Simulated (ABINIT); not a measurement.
# Geometry relaxation, with input and output: CsPbCl$_{3}$ (part 1 of 3)

System: CsPbCl$_{3}$ (5 atoms in the cell).
Method: Kohn-Sham DFT of a periodic cell, LDA, HGH LDA, no spin polarisation (ABINIT 10.8.3).

The structure derives from an entry of the Crystallography Open Database.

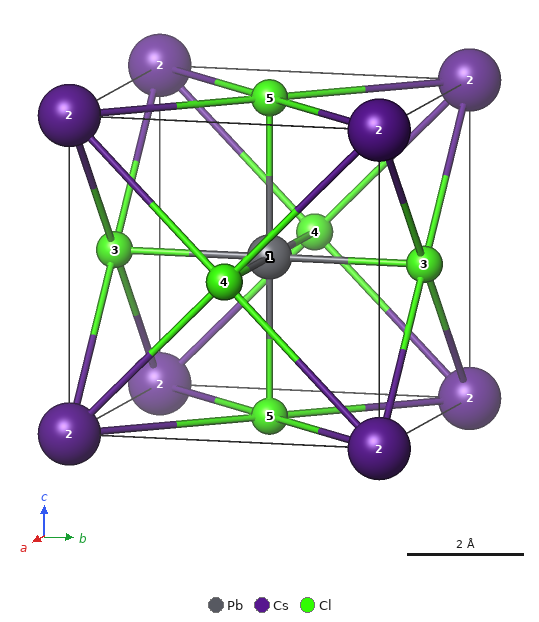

Figure 1. The input geometry (ball-and-stick view of the cell of the calculation, seen slightly off an axis; atoms are numbered from 1 in the order of the input). An atom can appear more than once, as a periodic image.

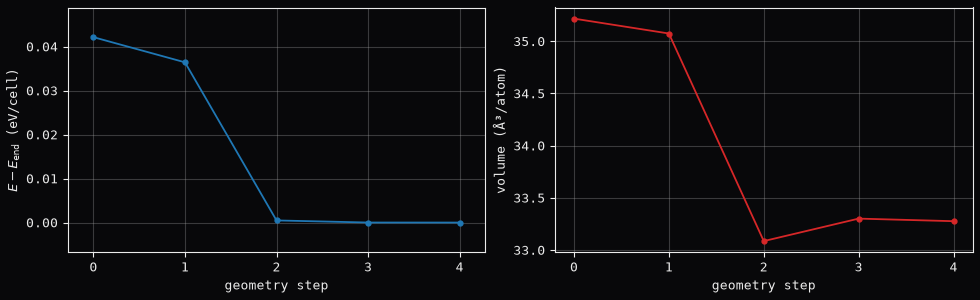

Figure 2. Progress of the relaxation, step by step (steps are counted from 0).

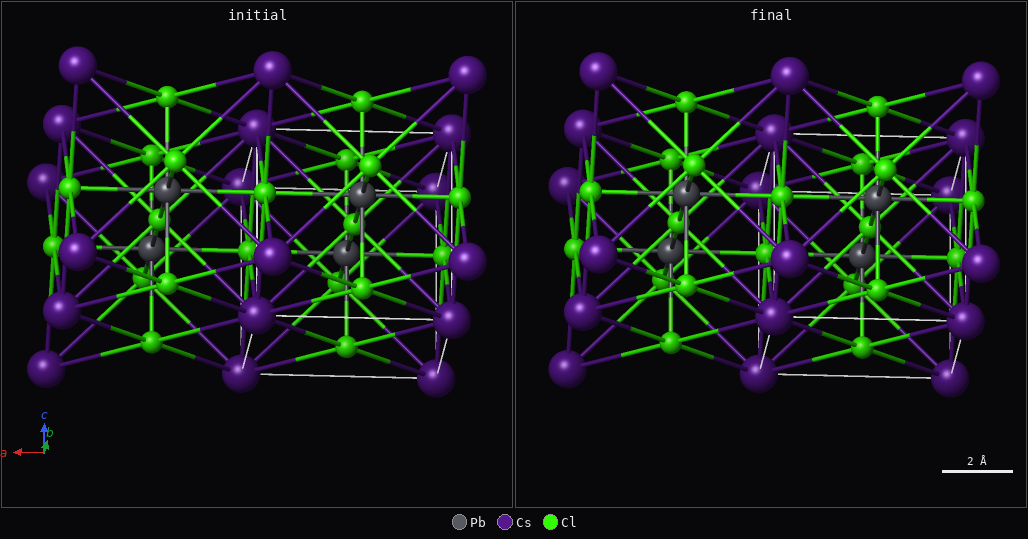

Figure 3. Before (left) and after (right) the relaxation, at one scale (ball-and-stick view of the cell of the calculation, repeated 2 × 2 × 1, seen at an oblique angle). Over 4 geometry steps the energy falls by 42.1 meV per cell of the calculation. All forces vanish by symmetry, so only the cell relaxes. The atoms keep their places relative to the cell (all moves are under 0.005 Å). The volume changes by −5.5 %, with a = b = c 5.605 → 5.500 Å (−1.9 %). Among the contacts that change: Cs2–Cl3 3.963 → 3.889 Å, Pb1–Cl3 2.803 → 2.750 Å. The space group stays Pm-3m (No. 221). (Atoms are counted from 1 in the order of the input.)

These pictures come from the run below.

### Input file
```
# Pseudopotentials
pp_dirpath "./"
pseudos "Pb.hgh, Cs.hgh, Cl.hgh"

# Structure
acell 3*1.0
rprim
    10.5919149285     0.0000000000     0.0000000000
     0.0000000000    10.5919149285     0.0000000000
     0.0000000000     0.0000000000    10.5919149285
ntypat 3
znucl 82 55 17
natom 5
typat 1 2 3 3 3
chkprim 0
chksymtnons 0
tolsym 1.0e-6
xred
            1/2            1/2            1/2
            0.0            0.0            0.0
            1/2            0.0            1/2
            0.0            1/2            1/2
            1/2            1/2            0.0

# Plane-wave basis
ecut 38.0
ecutsm 0.5

# k points
kptopt 1
ngkpt 4 4 4
nshiftk 1
shiftk 0.0 0.0 0.0

# Exchange and correlation
ixc 7

# Bands and occupations
nband 17
occopt 3
tsmear 0.00183747

# SCF cycle
nstep 80
tolvrs 1.0e-12

# Output
iomode 3
prteig 0
prtebands 0
prtwf 0
prtden 0

# Relaxation
ionmov 2
optcell 2
ntime 50
tolmxf 2.0e-5
dilatmx 1.08
```

Launched with:
```bash
abinit run.abi > log 2>&1
```

### Log
```
.Version 10.8.3 of ABINIT
 Symmetries : space group Pm -3 m (#221); Bravais cP (primitive cubic)
================================================================================
 Values of the parameters that define the memory need of the present run
     intxc =       0    ionmov =       2      iscf =       7    lmnmax =       6
     lnmax =       6     mgfft =      64  mpssoang =       3    mqgrid =    3175
     natom =       5  nloc_mem =       1    nspden =       1   nspinor =       1
    nsppol =       1      nsym =      48    n1xccc =       0    ntypat =       3
    occopt =       3   xclevel =       1
       mpw =       16784          nfft =      262144          nkpt =          10
================================================================================
================================================================================

--------------------------------------------------------------------------------
------------- Echo of variables that govern the present computation ------------
--------------------------------------------------------------------------------
 -outvars: echo values of preprocessed input variables --------
            acell      1.0000000000E+00  1.0000000000E+00  1.0000000000E+00 Bohr
              amu      2.07200000E+02  1.32905430E+02  3.54527000E+01
          chkprim           0
      chksymtnons           0
          dilatmx      1.08000000E+00
             ecut      3.80000000E+01 Hartree
           ecutsm      5.00000000E-01 Hartree
           ionmov           2
              ixc           7
         kptrlatt        4    0    0      0    4    0      0    0    4
          kptrlen      4.23676597E+01
            natom           5
            nband          17
            ngfft          64      64      64
             nkpt          10
            nstep          80
             nsym          48
            ntime          50
           ntypat           3
           occopt           3
          optcell           2
           prtden           0
        prtebands           0
           prteig           0
            prtwf           0
            rprim      1.0591914928E+01  0.0000000000E+00  0.0000000000E+00
                       0.0000000000E+00  1.0591914928E+01  0.0000000000E+00
                       0.0000000000E+00  0.0000000000E+00  1.0591914928E+01
          spgroup         221
           tolmxf      2.00000000E-05
           tolsym      1.00000000E-06
           tolvrs      1.00000000E-12
           tsmear      1.83747000E-03 Hartree
            typat      1  2  3  3  3
           xangst      2.8024999981E+00  2.8024999981E+00  2.8024999981E+00
                       0.0000000000E+00  0.0000000000E+00  0.0000000000E+00
                       2.8024999981E+00  0.0000000000E+00  2.8024999981E+00
                       0.0000000000E+00  2.8024999981E+00  2.8024999981E+00
                       2.8024999981E+00  2.8024999981E+00  0.0000000000E+00
            xcart      5.2959574643E+00  5.2959574643E+00  5.2959574643E+00
                       0.0000000000E+00  0.0000000000E+00  0.0000000000E+00
                       5.2959574643E+00  0.0000000000E+00  5.2959574643E+00
                       0.0000000000E+00  5.2959574643E+00  5.2959574643E+00
                       5.2959574643E+00  5.2959574643E+00  0.0000000000E+00
             xred      5.0000000000E-01  5.0000000000E-01  5.0000000000E-01
                       0.0000000000E+00  0.0000000000E+00  0.0000000000E+00
                       5.0000000000E-01  0.0000000000E+00  5.0000000000E-01
                       0.0000000000E+00  5.0000000000E-01  5.0000000000E-01
                       5.0000000000E-01  5.0000000000E-01  0.0000000000E+00
            znucl       82.00000   55.00000   17.00000

================================================================================

 chkinp: Checking input parameters for consistency.

================================================================================
== DATASET  1 ==================================================================

--- !DatasetInfo
iteration_state: {dtset: 1, }
dimensions: {natom: 5, nkpt: 10, mband: 17, nsppol: 1, nspinor: 1, nspden: 1, mpw: 16784, }
cutoff_energies: {ecut:  38.0, pawecutdg:  -1.0, }
electrons: {nelect:   2.60000000E+01, charge:   0.00000000E+00, occopt:   3.00000000E+00, tsmear:   1.83747000E-03, }
meta: {optdriver: 0, ionmov: 2, optcell: 2, iscf: 7, paral_kgb: 0, }
...

 Exchange-correlation functional for the present dataset will be:
  LDA: Perdew-Wang 92 LSD fit to Ceperley-Alder data - ixc=7
  J.P.Perdew and Y.Wang, PRB 45, 13244 (1992)

 Real(R)+Recip(G) space primitive vectors, cartesian coordinates (Bohr,Bohr^-1):
 R(1)= 10.5919149  0.0000000  0.0000000  G(1)=  0.0944116  0.0000000  0.0000000
 R(2)=  0.0000000 10.5919149  0.0000000  G(2)=  0.0000000  0.0944116  0.0000000
 R(3)=  0.0000000  0.0000000 10.5919149  G(3)=  0.0000000  0.0000000  0.0944116
 Unit cell volume ucvol=  1.1882928E+03 bohr^3
 Angles (23,13,12)=  9.00000000E+01  9.00000000E+01  9.00000000E+01 degrees

 getcut: wavevector=  0.0000  0.0000  0.0000  ngfft=  64  64  64
         ecut(hartree)=     44.323   => boxcut(ratio)=   2.01616

--- Pseudopotential description ------------------------------------------------
- pspini: atom type   1  psp file is ./Pb.hgh
  82.00000   4.00000     10605                znucl, zion, pspdat
    3    1    2    0      2001   0.00000      pspcod,pspxc,lmax,lloc,mmax,r2well

 pspatm : COMMENT -
  the projectors are not normalized,
  so that the KB energies are not consistent with
  definition in PRB44, 8503 (1991).
  However, this does not influence the results obtained hereafter.

- pspini: atom type   2  psp file is ./Cs.hgh
  55.00000   1.00000     10605                znucl, zion, pspdat
    3    1    2    0      2001   0.00000      pspcod,pspxc,lmax,lloc,mmax,r2well

 pspatm : COMMENT -
  the projectors are not normalized,
  so that the KB energies are not consistent with
  definition in PRB44, 8503 (1991).
  However, this does not influence the results obtained hereafter.

- pspini: atom type   3  psp file is ./Cl.hgh
  17.00000   7.00000     10605                znucl, zion, pspdat
    3    1    1    0      2001   0.00000      pspcod,pspxc,lmax,lloc,mmax,r2well

 pspatm : COMMENT -
  the projectors are not normalized,
  so that the KB energies are not consistent with
  definition in PRB44, 8503 (1991).
  However, this does not influence the results obtained hereafter.

   5.52489914E+02                                ecore*ucvol(ha*bohr**3)
--------------------------------------------------------------------------------

================================================================================

=== [ionmov= 2] Broyden-Fletcher-Goldfarb-Shanno method (forces)
================================================================================

--- Iteration: ( 1/50) Internal Cycle: (1/1)
--------------------------------------------------------------------------------

---SELF-CONSISTENT-FIELD CONVERGENCE--------------------------------------------

--- !BeginCycle
iteration_state: {dtset: 1, itime: 1, icycle: 1, }
solver: {iscf: 7, nstep: 80, nline: 4, wfoptalg: 0, }
tolerances: {tolvrs: 1.00E-12, }
...

     iter   Etot(hartree)      deltaE(h)  residm     vres2
 ETOT  1  -48.828732939720    -4.883E+01 5.480E-02 1.361E+03
 ETOT  2  -49.026218178025    -1.975E-01 4.170E-03 1.190E+02
 ETOT  3  -49.046336542464    -2.012E-02 4.958E-04 1.490E+01
 ETOT  4  -49.047285218473    -9.487E-04 1.626E-04 1.844E+00
 ETOT  5  -49.047332207628    -4.699E-05 8.605E-05 4.140E-01
 ETOT  6  -49.047340727330    -8.520E-06 4.665E-05 3.409E-02
 ETOT  7  -49.047341048455    -3.211E-07 6.447E-05 2.166E-03
 ETOT  8  -49.047341060653    -1.220E-08 4.027E-05 2.861E-05
 ETOT  9  -49.047341061196    -5.428E-10 3.197E-05 3.943E-07
 ETOT 10  -49.047341061204    -7.901E-12 3.075E-05 1.639E-08
 ETOT 11  -49.047341061205    -1.165E-12 1.605E-05 2.865E-10
 ETOT 12  -49.047341061195     9.379E-12 2.277E-05 2.035E-12
 ETOT 13  -49.047341061198    -2.160E-12 1.178E-05 1.991E-13

 At SCF step   13       vres2   =  1.99E-13 < tolvrs=  1.00E-12 =>converged.

 Cartesian components of stress tensor (hartree/bohr^3)
  sigma(1 1)=  4.50561595E-05  sigma(3 2)=  0.00000000E+00
  sigma(2 2)=  4.50561595E-05  sigma(3 1)=  0.00000000E+00
  sigma(3 3)=  4.50561595E-05  sigma(2 1)=  0.00000000E+00

--- !ResultsGS
iteration_state: {dtset: 1, itime: 1, icycle: 1, }
comment   : Summary of ground state results
lattice_vectors:
- [ 10.5919149,   0.0000000,   0.0000000, ]
- [  0.0000000,  10.5919149,   0.0000000, ]
- [  0.0000000,   0.0000000,  10.5919149, ]
lattice_lengths: [  10.59191,   10.59191,   10.59191, ]
lattice_angles: [ 90.000,  90.000,  90.000, ] # degrees, (23, 13, 12)
lattice_volume:   1.1882928E+03
convergence: {deltae: -2.160E-12, res2:  1.991E-13, residm:  1.178E-05, diffor: null, }
etotal    :  -4.90473411E+01
entropy   :   0.00000000E+00
fermie    :   5.33586993E-02
cartesian_stress_tensor: # hartree/bohr^3
- [  4.50561595E-05,   0.00000000E+00,   0.00000000E+00, ]
- [  0.00000000E+00,   4.50561595E-05,   0.00000000E+00, ]
- [  0.00000000E+00,   0.00000000E+00,   4.50561595E-05, ]
pressure_GPa:  -1.3256E+00
xred      :
- [  5.0000E-01,   5.0000E-01,   5.0000E-01, Pb]
- [  0.0000E+00,   0.0000E+00,   0.0000E+00, Cs]
- [  5.0000E-01,   0.0000E+00,   5.0000E-01, Cl]
- [  0.0000E+00,   5.0000E-01,   5.0000E-01, Cl]
- [  5.0000E-01,   5.0000E-01,   0.0000E+00, Cl]
cartesian_forces: # hartree/bohr
- [ -0.00000000E+00,  -0.00000000E+00,  -0.00000000E+00, ]
- [ -0.00000000E+00,  -0.00000000E+00,  -0.00000000E+00, ]
- [ -0.00000000E+00,  -0.00000000E+00,  -0.00000000E+00, ]
- [ -0.00000000E+00,  -0.00000000E+00,  -0.00000000E+00, ]
- [ -0.00000000E+00,  -0.00000000E+00,  -0.00000000E+00, ]
force_length_stats: {min:   0.00000000E+00, max:   0.00000000E+00, mean:   0.00000000E+00, }
...

 Integrated electronic density in atomic spheres:
 ------------------------------------------------
 Atom  Sphere_radius  Integrated_density
    1        2.00000          1.02781976
    2        2.00000          0.00509929
    3        2.00000          5.04226879
    4        2.00000          5.04226879
    5        2.00000          5.04226879

---OUTPUT-----------------------------------------------------------------------
```
